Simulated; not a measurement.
# Magnetic state of hypothetical CaCo2Bi2 from several starts

Wanted: the moments of hypothetical CaCo2Bi2 and the energy of each order that was tried.

Main program and level: unnamed code; PBE; plane-wave spin-polarised DFT, collinear, default PAW files, relaxation of atoms and cell.

## 1. Starting point

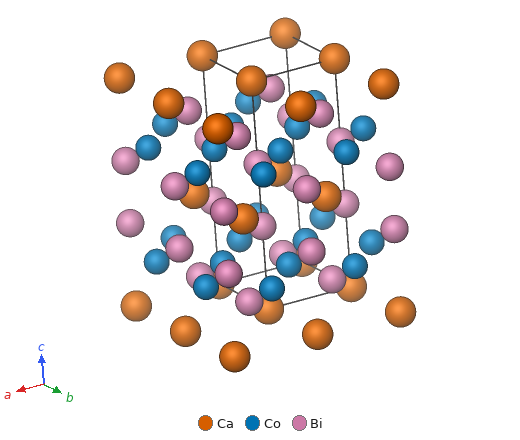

The cell as given, from a free direction (calcium orange, cobalt blue, bismuth pink). 2×2×1 cells are drawn. This picture shows the conventional cell, with its axes. Some periodic images of atoms are drawn too.

Coordinates:

```cif
data_structure
_symmetry_space_group_name_H-M 'P 1'
_symmetry_Int_Tables_number 1
_cell_length_a 6.0897
_cell_length_b 6.0897
_cell_length_c 6.0897
_cell_angle_alpha 139.482
_cell_angle_beta 139.482
_cell_angle_gamma 58.640
_cell_volume 94.43
loop_
_atom_site_label
_atom_site_type_symbol
_atom_site_fract_x
_atom_site_fract_y
_atom_site_fract_z
_atom_site_occupancy
Ca1 Ca 0.00000 0.00000 0.00000 1
Co2 Co 0.75000 0.25000 0.50000 1
Co3 Co 0.25000 0.75000 0.50000 1
Bi4 Bi 0.36348 0.36348 0.00000 1
Bi5 Bi 0.63652 0.63652 0.00000 1
```

## 2. A first, coarse relaxation

Lattice and positions are set free, within the symmetry that the program keeps.

The input, input.yaml:

```yaml
crystal:
  lattice:
    - [-2.108639, 2.108639, 5.309581]
    - [2.108639, -2.108639, 5.309581]
    - [2.108639, 2.108639, -5.309581]
  atoms:
    - { symbol: Ca, position: [0.0, 0.0, 0.0] }
    - { symbol: Co, position: [0.75, 0.25, 0.5], spin: 2.0 }
    - { symbol: Co, position: [0.25, 0.75, 0.5], spin: 2.0 }
    - { symbol: Bi, position: [0.36348384, 0.36348384, 0.0] }
    - { symbol: Bi, position: [0.63651616, 0.63651616, 0.0] }
magnetization:
  spin_polarized: true
kpoints:
  mp_grid: { grid: [8, 8, 8] }
hamiltonian:
  xc: pbe
scf:
  occupations: { method: fermi_dirac, width: 0.1 }
  lower_state_search: "off"
relax:
  adjacent_minimum: "off"
  f_tol: 0.05
  max_steps: 40
  cell: { stress_tol: 0.5 }
```

Launch:

```sh
dft run input.yaml --threads 2 --pin off --max-ram 5120MiB --backend cpu --events-out ev --progress --plain --runs-dir out
```

Numbers of over 12 decimals in the logs are rounded to 6 here.

Log:

```text
basis.fft_grid_basis auto: the FFT boxes are laid along the combinations [[1, 0, 1], [0, 1, 1], [0, 0, 1]] of the cell's own vectors, 4.217, 4.217 and 6.090 Å long. The dense box has 30×30×45 points. Along the cell's own vectors, as sized, it would have 45×45×45, 2.25 times as many. Of the 16 symmetry operations that the crystal satisfies within crystal.symmetry.tolerance (time reversal apart; of a slab, those that k [...]
Engine: dft, aarch64-unknown-linux-gnu
Pseudopotentials: kind: paw
Pseudopotential: Ca, paw, valence charge 10, recommended cutoff 420 eV (normal), Ca.paw
Pseudopotential: Co, paw, valence charge 17, recommended cutoff 420 eV (normal), Co.paw
Pseudopotential: Bi, paw, valence charge 15, recommended cutoff 420 eV (normal), Bi.paw
Functional definition: PBE
  parameter kappa = 0.804
  parameter beta = 0.066725
  exchange = pbe_x(kappa = kappa, mu = beta*pi^2/3)
  correlation = pbe_c(beta = beta)
Crystal: 5 atoms, lattice volume = 94.433 Å³
Basis set: ecut = 420 eV, 1805 PW (Γ), FFT grids on a1+a3, a2+a3, a3, exchange–correlation on 60×60×90 points (8 copies of the dense FFT grid, shifted against one another)
Bands: 47, of which v1, the nominal top of the filled ones, is band 37 counted from 1 (36 counted from 0)
Symmetry: 16 space group operations
Space group: I4/mmm (ITA 139), of the structure as read, at distance tolerance 4.6e-5 Å
Magnetic group: BNS 139.531 (UNI 1191), of the structure as read, at distance tolerance 4.6e-5 Å
k-points: 59 of 512
Non-local potential: Ca, projectors of the file, l = 0: 3, l = 1: 2, l = 2: 2
Non-local potential: Co, projectors of the file, l = 0: 3, l = 1: 2, l = 2: 3, l = 3: 1
Non-local potential: Bi, projectors of the file, l = 0: 2, l = 1: 2, l = 2: 2, l = 3: 2
PAW form: soft (Blöchl's): semilocal exchange-correlation on the pseudo side does not see the compensation charge
PAW one-centre angular grid: Ca, 110 points (default); XC on 64 Gauss nodes
PAW one-centre angular grid: Co, 590 points (default); XC on 64 Gauss nodes
PAW one-centre angular grid: Bi, 590 points (default); XC on 64 Gauss nodes
Initial density: superposition of atomic densities (chi_scale 0.1, normalization cell, long waves kept (reshape's long-wave potential 0.00 eV rms))
Starting moments: Σ|m| = 4 μB on 2 of 5 sites
Initial wavefunctions: pseudopotential atomic-orbital guess
Functional: x = pbe(κ = 0.804, μ = 0.219515), c = pbe(β = 0.066725)
SCF iter   1: F=—  HF=-36862.147834 eV  |F-HF|=—  |Δ(HF+E_count)|=         —  Δρ=9.87e-2 (↑3.32e-2 ↓9.87e-2)  dr2=8.45e0  dr2_m=3.28e0  M=1.757 μB ∫|m|=1.958 μB  β_m=0.30  ethr=3.10e-3  ⟨swp⟩=10.0  Hψ=25878  notcnv=0  defer=1
preconditioner: auto → Kerker (q_TF=auto, 2.620 Å⁻¹)  [metal: Δε(μ)=0.004 eV  Ē_g=15.096 eV  σ=0.100 eV  W_gap=0.01  n_scr=32 (ndim 8)  ℏωp=28.6 eV  f_vac=0.000  D(μ)=2.79/eV (n_scr^D=14)]
spin=Collinear: Kerker preconditioning applied to the charge; magnetization (m = ρ↑ − ρ↓) channel mixes plain (no charge-response kernel on spin).
SCF iter   2: F=—  HF=-36861.637448 eV  |F-HF|=—  |Δ(HF+E_count)|=   5.10e-1  Δρ=5.64e-2 (↑5.64e-2 ↓2.64e-2)  dr2=2.02e0  dr2_m=1.09e0  M=1.974 μB ∫|m|=2.250 μB  β_m=0.30  ethr=3.10e-3  ⟨swp⟩=2.2  Hψ=8791  notcnv=0  defer=149
SCF iter   3: F=—  HF=-36861.441387 eV  |F-HF|=—  |Δ(HF+E_count)|=   1.96e-1  Δρ=4.27e-2 (↑2.88e-2 ↓4.27e-2)  dr2=1.57e0  dr2_m=9.72e-1  M=1.750 μB ∫|m|=1.981 μB  β_m=0.30  ethr=2.73e-3  ⟨swp⟩=2.1  Hψ=7636  notcnv=0  defer=132
SCF iter   4: F=—  HF=-36861.108736 eV  |F-HF|=—  |Δ(HF+E_count)|=   3.33e-1  Δρ=2.53e-2 (↑2.53e-2 ↓2.05e-2)  dr2=4.75e-2  dr2_m=4.41e-1  M=1.784 μB ∫|m|=2.014 μB  β_m=0.30  ethr=2.12e-3  ⟨swp⟩=3.4  Hψ=11486  notcnv=0  defer=134
[...]
SCF 1 converged in 17 iterations: F = -36861.212304 eV  dr2 = 6.77e-8
[...]
relax step   1: F+E_penalty+E_count = -36861.21230381 eV  Δ(F+E_penalty+E_count) = +0.000e0 eV  max|allowed force component| = 1.103e0 eV/Å  Δτ_max = 0.0000 Å  P = +19.819 GPa  Ω = 94.433 Å³  (17 SCF iters, dr2 threshold 1.00e-7 eV, accepted)
[...]
relax step   2: F+E_penalty+E_count = -36862.07912340 eV  Δ(F+E_penalty+E_count) = -8.668e-1 eV  max|allowed force component| = 5.346e-1 eV/Å  Δτ_max = 0.0177 Å  P = +5.411 GPa  Ω = 106.557 Å³  energy of the carried Pulay correction = -5.177e-3 eV  (10 SCF iters, dr2 threshold 5.00e-7 eV, accepted)
[...]
relax step   4: F+E_penalty+E_count = -36862.18591836 eV  Δ(F+E_penalty+E_count) = -7.121e-3 eV  max|allowed force component| = 1.456e-1 eV/Å  Δτ_max = 0.0247 Å  P = -0.231 GPa  Ω = 113.776 Å³  energy of the carried Pulay correction = -7.974e-3 eV  (8 SCF iters, dr2 threshold 5.00e-7 eV, accepted)
[...]
relax step   6: F+E_penalty+E_count = -36862.21085423 eV  Δ(F+E_penalty+E_count) = -2.219e-2 eV  max|allowed force component| = 2.697e-2 eV/Å  Δτ_max = 0.0000 Å  P = +0.434 GPa  Ω = 113.053 Å³  stress off target by 6.39e-1 GPa  SCF on the basis re-selected at this cell (its energy is not comparable with the rows above)  (9 SCF iters)
[...]
relax step   8: F+E_penalty+E_count = -36862.21245064 eV  Δ(F+E_penalty+E_count) = -2.816e-4 eV  max|allowed force component| = 4.417e-3 eV/Å  Δτ_max = 0.0000 Å  P = +0.002 GPa  Ω = 113.868 Å³  stress off target by 6.82e-2 GPa  SCF on the basis re-selected at this cell (its energy is not comparable with the rows above)  (5 SCF iters)
basis re-selected at this cell: Δ(F+E_penalty+E_count) = -2.816e-4 eV, ΔP = -0.005 GPa vs the last step (what re-selecting the basis moved, of the pressure what is left beyond the Pulay correction that the steps carried, after the strain that the cell walked since its last selection, with what the two solves' SCF thresholds leave and, on support functions, any second-order correction that the steps lacked; it is no m [...]
SCF converged after 5 iterations
Magnetization: 1.6439 μB (37.8219 up, 36.1781 down)
Absolute magnetization: 1.8801 μB (∫|ρ↑−ρ↓|, with the PAW one-centre terms)
Spin contamination: 0.0618 ħ² per cell (⟨S²⟩ above its minimum at these occupations)
Per-site moments (μB) at R_I (Å): [(0.00728441, 1.451860), (0.844969, 1.062721), (0.844969, 1.062721), (-0.00415534, 1.062721), (-0.00415534, 1.062721)]
Free energy (F): -36862.212451 eV
Harris-Foulkes:  -36862.212451 eV  (|F-HF|=2.21e-9)
Internal energy: -36862.100338 eV  (E = F + TS)
E sigma→0 (E₀):  -36862.156394 eV
Entropy (-TS):   -0.112113 eV (-22.423 meV/atom)
Fermi energy:    11.993447 eV
--- Per-component energies (eV) ---
  E_band       = -955.914729
  E_kinetic    = 1793.017593
  E_local      = -12302.097511  (includes V_loc(G=0)·N_el)
  E_nonlocal   = 2110.995429
  E_hartree    = 4973.934559
  E_xc         = -753.448072
  E_vxc        = -864.978012  (∫ρ·V_xc dr)
  E_paw        = -25231.414518  (= ΣΔE_a)
  E_vpaw       = -1640.724186  (= ΣTr[D̂ρ^β])
  E_aug_tail   = -0.000710  (compensation charges beyond the density's cutoff)
  E_ewald      = -7453.087108
  E_smearing   = -0.112113  (= −TS)
  E_closure    = -0.000000  (closes the sum)
  Σ components = -36862.212451   (vs F -36862.212451, Δ=0.00e0)
--- Forces (eV/Å), atoms counted from 1 ---
  atom   1  Ca    -0.00000000     0.00000000     0.00000000
  atom   2  Co     0.00000000    -0.00000000     0.00000000
  atom   3  Co     0.00000000     0.00000000     0.00000000
  atom   4  Bi     0.00000000     0.00000000    -0.00441675
  atom   5  Bi     0.00000000    -0.00000000     0.00441675
  max |Σ_I F_I| component: 1.73e-18 eV/Å
--- Stress (GPa, compression-positive) ---
       -0.031631       0.000000      -0.000000
        0.000000      -0.031631       0.000000
        0.000000      -0.000000       0.068221
  P = ⅓ Tr σ = 0.0017 GPa (0.017 kbar)
--- Relaxed structure (6 steps of the walk, 6 accepted, 2 SCFs on fresh bases) ---
  F+E_penalty+E_count = -36862.21245064 eV   max|allowed force component| = 4.417e-3 eV/Å   (the final SCF, on the basis selected at the relaxed cell)
  cell:  # Å, volume = 113.8684 Å³
    - [-2.225286, 2.225286, 5.748723990646]
    - [2.225286, -2.225286, 5.748723990646]
    - [2.225286, 2.225286, -5.748723990646]
  atoms:
    - { symbol: Ca, position: [0, 0, 0] }
    - { symbol: Co, position: [0.75, 0.25, 0.5] }
    - { symbol: Co, position: [0.25, 0.75, 0.5] }
    - { symbol: Bi, position: [0.362914, 0.362914, 0] }
    - { symbol: Bi, position: [0.637086, 0.637086, 0] }
```

The job ended after 1.8 min (2 threads of Arm Neoverse V2, shared host; peak memory 0.72 GiB).

The steps of the relaxation:

| step | energy less that of the first step (eV) | largest force component (eV/Å) | pressure (GPa) | volume (Å³) |
| --- | --- | --- | --- | --- |
| 1 | 0.0000 | 1.1035 | 19.82 | 94.43 |
| 2 | -0.8668 | 0.5346 | 5.41 | 106.56 |
| 3 | -0.9665 | 0.1761 | 1.01 | 111.34 |
| 4 | -0.9736 | 0.1456 | -0.23 | 113.78 |
| 5 | -0.9764 | 0.0220 | 0.00 | 113.05 |
| 6* | -0.9985 | 0.0270 | 0.43 | 113.05 |
| 7 | -0.9999 | 0.0044 | 0.01 | 113.87 |
| 8* | -1.0001 | 0.0044 | 0.00 | 113.87 |

Relaxation steps marked * repeat the geometry before them on a plane-wave basis chosen anew for their cell, so energy and pressure can jump there.

The run keeps the 16 symmetry operations that it works with, so distortions that break them were not tested.

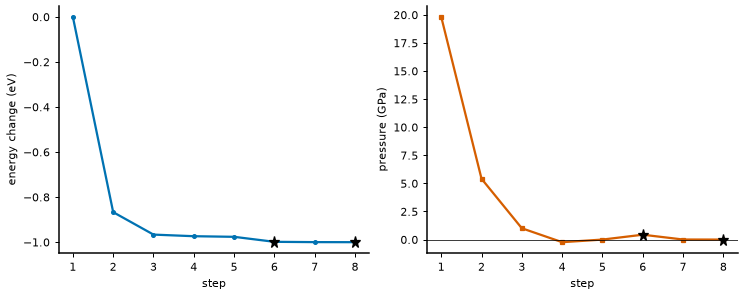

Energy and pressure along the relaxation. Stars mark steps on a basis chosen anew.

| conventional cell, symmetrised | before | after | change |
| --- | --- | --- | --- |
| a (Å) | 4.217 | 4.451 | +5.5 % |
| b (Å) | 4.217 | 4.451 | +5.5 % |
| c (Å) | 10.619 | 11.497 | +8.3 % |
| volume (Å³/atom) | 18.89 | 22.77 | +20.6 % |

The relaxation ends with a largest force component of 0.0044 eV/Å and a pressure of 0.00 GPa.

## 3. Relaxing the structure

This relaxation starts from the cell in which the run before ended, with a plane-wave basis chosen for that cell.

The input, input.yaml:

```yaml
crystal:
  lattice:
    - [-2.22528606, 2.22528606, 5.74872399]
    - [2.22528606, -2.22528606, 5.74872399]
    - [2.22528606, 2.22528606, -5.74872399]
  atoms:
    - { symbol: Ca, position: [0.0, 0.0, 0.0] }
    - { symbol: Co, position: [0.75, 0.25, 0.5], spin: 2.0 }
    - { symbol: Co, position: [0.25, 0.75, 0.5], spin: 2.0 }
    - { symbol: Bi, position: [0.36291416, 0.36291416, 0.0] }
    - { symbol: Bi, position: [0.63708584, 0.63708584, 0.0] }
magnetization:
  spin_polarized: true
kpoints:
  mp_grid: { grid: [12, 12, 12] }
hamiltonian:
  xc: pbe
scf:
  occupations: { method: fermi_dirac, width: 0.1 }
  lower_state_search: "off"
relax:
  adjacent_minimum: "off"
  f_tol: 0.01
  max_steps: 60
  cell: {}
```

Log:

```text
[...]
Crystal: 5 atoms, lattice volume = 113.868 Å³
Basis set: ecut = 420 eV, 2227 PW (Γ), FFT grids on a1+a3, a2+a3, a3, exchange–correlation on 60×60×90 points (8 copies of the dense FFT grid, shifted against one another)
Bands: 47, of which v1, the nominal top of the filled ones, is band 37 counted from 1 (36 counted from 0)
Symmetry: 16 space group operations
[...]
k-points: 163 of 1728
[...]
Starting moments: Σ|m| = 4 μB on 2 of 5 sites
[...]
SCF iter   1: F=—  HF=-36863.139563 eV  |F-HF|=—  |Δ(HF+E_count)|=         —  Δρ=8.91e-2 (↑2.11e-2 ↓8.91e-2)  dr2=9.90e0  dr2_m=2.64e0  M=1.934 μB ∫|m|=2.168 μB  β_m=0.30  ethr=3.10e-3  ⟨swp⟩=10.1  Hψ=71367  notcnv=0
[...]
SCF iter  18: F=-36862.211712 eV  HF=-36862.211712 eV  |F-HF|=2.39e-8  |Δ(HF+E_count)|=   2.39e-8  Δρ=2.05e-6 (↑2.05e-6 ↓2.04e-6)  dr2=3.31e-8  dr2_m=1.38e-9  M=1.647 μB ∫|m|=1.878 μB  ethr=1.35e-10  ⟨swp⟩=3.3  Hψ=50272  notcnv=0
SCF 1 converged in 18 iterations: F = -36862.211712 eV  dr2 = 3.31e-8
[...]
relax step   1: F+E_penalty+E_count = -36862.21171184 eV  Δ(F+E_penalty+E_count) = +0.000e0 eV  max|allowed force component| = 1.423e-4 eV/Å  Δτ_max = 0.0000 Å  P = +0.006 GPa  Ω = 113.868 Å³  (18 SCF iters, dr2 threshold 1.00e-7 eV, accepted)
[...]
relax step   2: F+E_penalty+E_count = -36862.21173614 eV  Δ(F+E_penalty+E_count) = -2.430e-5 eV  max|allowed force component| = 1.038e-2 eV/Å  Δτ_max = 0.0004 Å  P = -0.002 GPa  Ω = 113.902 Å³  energy of the carried Pulay correction = -1.226e-5 eV  (7 SCF iters, dr2 threshold 1.12e-8 eV, accepted)
[...]
relax step   4: F+E_penalty+E_count = -36862.21177708 eV  Δ(F+E_penalty+E_count) = -4.094e-5 eV  max|allowed force component| = 1.003e-3 eV/Å  Δτ_max = 0.0015 Å  P = +0.006 GPa  Ω = 113.855 Å³  energy of the carried Pulay correction = +1.786e-6 eV  (12 SCF iters, accepted)
[...]
relax step   5: F+E_penalty+E_count = -36862.21177368 eV  Δ(F+E_penalty+E_count) = +3.392e-6 eV  max|allowed force component| = 1.006e-3 eV/Å  Δτ_max = 0.0000 Å  P = +0.006 GPa  Ω = 113.855 Å³  stress off target by 6.52e-3 GPa  SCF on the basis re-selected at this cell (its energy is not comparable with the rows above)  (8 SCF iters)
basis re-selected at this cell: Δ(F+E_penalty+E_count) = +3.392e-6 eV, ΔP = +0.000 GPa vs the last step (what re-selecting the basis moved, of the pressure what is left beyond the Pulay correction that the steps carried, after the strain that the cell walked since its last selection, with what the two solves' SCF thresholds leave and, on support functions, any second-order correction that the steps lacked; it is no m [...]
SCF converged after 8 iterations
Magnetization: 1.6413 μB (37.8206 up, 36.1794 down)
Absolute magnetization: 1.8771 μB (∫|ρ↑−ρ↓|, with the PAW one-centre terms)
[...]
Per-site moments (μB) at R_I (Å): [(0.00853903, 1.451017), (0.842179, 1.062680), (0.842179, 1.062680), (-0.00410552, 1.062680), (-0.00410552, 1.062680)]
Free energy (F): -36862.211774 eV
[...]
Internal energy: -36862.097907 eV  (E = F + TS)
E sigma→0 (E₀):  -36862.154841 eV
Entropy (-TS):   -0.113866 eV (-22.773 meV/atom)
Fermi energy:    11.993275 eV
[...]
--- Forces (eV/Å), atoms counted from 1 ---
  atom   1  Ca     0.00000000     0.00000000     0.00000000
  atom   2  Co     0.00000000     0.00000000     0.00000000
  atom   3  Co    -0.00000000     0.00000000    -0.00000000
  atom   4  Bi     0.00000000     0.00000000     0.00100558
  atom   5  Bi    -0.00000000     0.00000000    -0.00100558
  max |Σ_I F_I| component: 9.54e-18 eV/Å
--- Stress (GPa, compression-positive) ---
        0.006520      -0.000000       0.000000
       -0.000000       0.006520      -0.000000
        0.000000      -0.000000       0.006031
  P = ⅓ Tr σ = 0.0064 GPa (0.064 kbar)
--- Relaxed structure (4 steps of the walk, 3 accepted, 1 SCFs on fresh bases) ---
[...]
cell:  # Å, volume = 113.8553 Å³
    - [-2.223009, 2.223009, 5.759845]
    - [2.223009, -2.223009, 5.759845]
    - [2.223009, 2.223009, -5.759845]
  atoms:
    - { symbol: Ca, position: [0, 0, 0] }
    - { symbol: Co, position: [0.75, 0.250000, 0.5] }
    - { symbol: Co, position: [0.250000, 0.75, 0.5] }
    - { symbol: Bi, position: [0.363017, 0.363017, 0] }
    - { symbol: Bi, position: [0.636983, 0.636983, 0] }
```

Run time: 3.7 min. Hardware: 2 threads; peak memory 1.2 GiB; 7.2 min of CPU time.

Relaxation path:

| step | energy less that of the first step (eV) | largest force component (eV/Å) | pressure (GPa) | volume (Å³) |
| --- | --- | --- | --- | --- |
| 1 | 0.0000 | 0.0001 | 0.01 | 113.87 |
| 2 | 0.0000 | 0.0104 | 0.00 | 113.90 |
| 3 | 0.0000 | 0.0195 | 0.04 | 113.72 |
| 4 | -0.0001 | 0.0010 | 0.01 | 113.86 |
| 5* | -0.0001 | 0.0010 | 0.01 | 113.86 |

Relaxation steps marked * repeat the geometry before them on a plane-wave basis chosen anew for their cell, so energy and pressure can jump there. Relaxation step 3 was tried and not accepted.

The run keeps the 16 symmetry operations that it works with, so distortions that break them were not tested.

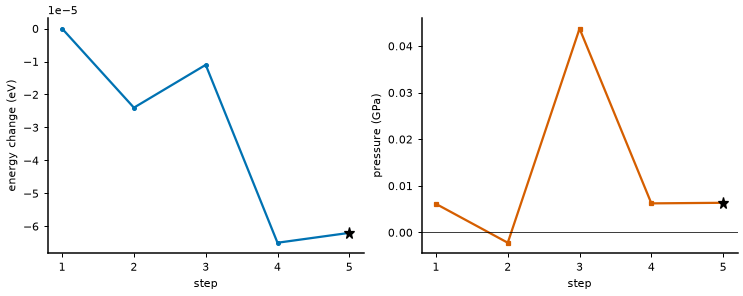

Energy and pressure along the relaxation. Stars mark steps on a basis chosen anew.

| conventional cell, symmetrised | before | after | change |
| --- | --- | --- | --- |
| a (Å) | 4.451 | 4.446 | -0.1 % |
| b (Å) | 4.451 | 4.446 | -0.1 % |
| c (Å) | 11.497 | 11.520 | +0.2 % |
| volume (Å³/atom) | 22.77 | 22.77 | -0.0 % |

The cell shrank by 0.0 % in volume.

## 4. Order 1, typed as ferro ++

A self-consistent run from these starting moments shows which magnetic state they lead to.

All moments start parallel, the simplest order.

input.yaml, the sections that differ from step 3:

```yaml
crystal:
  lattice:
    - [-2.22300924, 2.22300924, 5.75984479]
    - [2.22300924, -2.22300924, 5.75984479]
    - [2.22300924, 2.22300924, -5.75984479]
  atoms:
    - { symbol: Ca, position: [0.0, 0.0, 0.0] }
    - { symbol: Co, position: [0.75, 0.25, 0.5], spin: 2.0 }
    - { symbol: Co, position: [0.25, 0.75, 0.5], spin: 2.0 }
    - { symbol: Bi, position: [0.36301721, 0.36301721, 0.0] }
    - { symbol: Bi, position: [0.63698279, 0.63698279, 0.0] }
checkpoint:
  write: ground.run
  compress: false
  write_wavefunctions: false
  write_every: 100000
# magnetization, kpoints, hamiltonian, scf: as in step 3
# relax: removed
```

Log:

```text
[...]
Crystal: 5 atoms, lattice volume = 113.855 Å³
Basis set: ecut = 420 eV, 2243 PW (Γ), FFT grids on a1+a3, a2+a3, a3
Bands: 47, of which v1, the nominal top of the filled ones, is band 37 counted from 1 (36 counted from 0)
Symmetry: 16 space group operations
[...]
k-points: 163 of 1728
[...]
Starting moments: Σ|m| = 4 μB on 2 of 5 sites
[...]
SCF iter   1: F=—  HF=-36863.133324 eV  |F-HF|=—  |Δ(HF+E_count)|=         —  Δρ=8.89e-2 (↑2.11e-2 ↓8.89e-2)  dr2=9.84e0  dr2_m=2.63e0  M=1.937 μB ∫|m|=2.172 μB  β_m=0.30  ethr=3.10e-3  ⟨swp⟩=10.1  Hψ=71290  notcnv=0
[...]
SCF iter  20: F=-36862.211765 eV  HF=-36862.211765 eV  |F-HF|=4.16e-9  |Δ(HF+E_count)|=   3.35e-8  Δρ=1.26e-6 (↑6.31e-7 ↓1.26e-6)  dr2=6.38e-9  dr2_m=3.17e-10  M=1.641 μB ∫|m|=1.874 μB  ethr=1.35e-10  ⟨swp⟩=2.0  Hψ=32834  notcnv=0
SCF 1 converged in 20 iterations: F = -36862.211765 eV  dr2 = 6.38e-9
[...]
SCF converged after 20 iterations
Magnetization: 1.6413 μB (37.8206 up, 36.1794 down)
Absolute magnetization: 1.8770 μB (∫|ρ↑−ρ↓|, with the PAW one-centre terms)
[...]
Per-site moments (μB) at R_I (Å): [(0.00853802, 1.451017), (0.842167, 1.062680), (0.842167, 1.062680), (-0.00410514, 1.062680), (-0.00410514, 1.062680)]
Free energy (F): -36862.211765 eV
[...]
Internal energy: -36862.097898 eV  (E = F + TS)
E sigma→0 (E₀):  -36862.154831 eV
Entropy (-TS):   -0.113866 eV (-22.773 meV/atom)
Fermi energy:    11.993272 eV
[...]
```

Run time: 69 s. Hardware: 2 threads; peak memory 1.2 GiB; 2.2 min of CPU time.

Site moment by atom:

| atom | site moment (μB) |
| --- | --- |
| Ca1 | 0.009 |
| Co2 | 0.842 |
| Co3 | 0.842 |
| Bi4 | -0.004 |
| Bi5 | -0.004 |

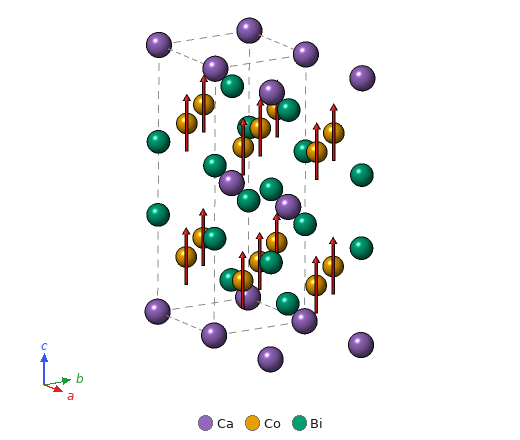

Site moment as arrows, the longest 0.842 μB. Up and down stand for the sign. Arrows give size and sign along the axis of quantisation, drawn up and down the page. 2×1×1 conventional cells are drawn. Some periodic images of atoms are drawn too.

The run ends ferromagnetic, with moments up to 0.842 μB.

(Continued in part 2 of 2.)

[Logs and program files are shortened in this print: banners, set-up blocks, solver, clock and traceback lines can be left out without a mark of their own.]

[Logs are printed without paths, hosts, clocks, repeated set-up lines and the standing remarks that a program may print on its own settings, such as how far it seeks lower states.]

[Hosts, paths, dates, database ids (printed as entryN), source tags and the programs' standing remarks are cut or masked in the printed files.]

[Where a cell is said to come from a database of computed structures, the database is the Materials Project.]
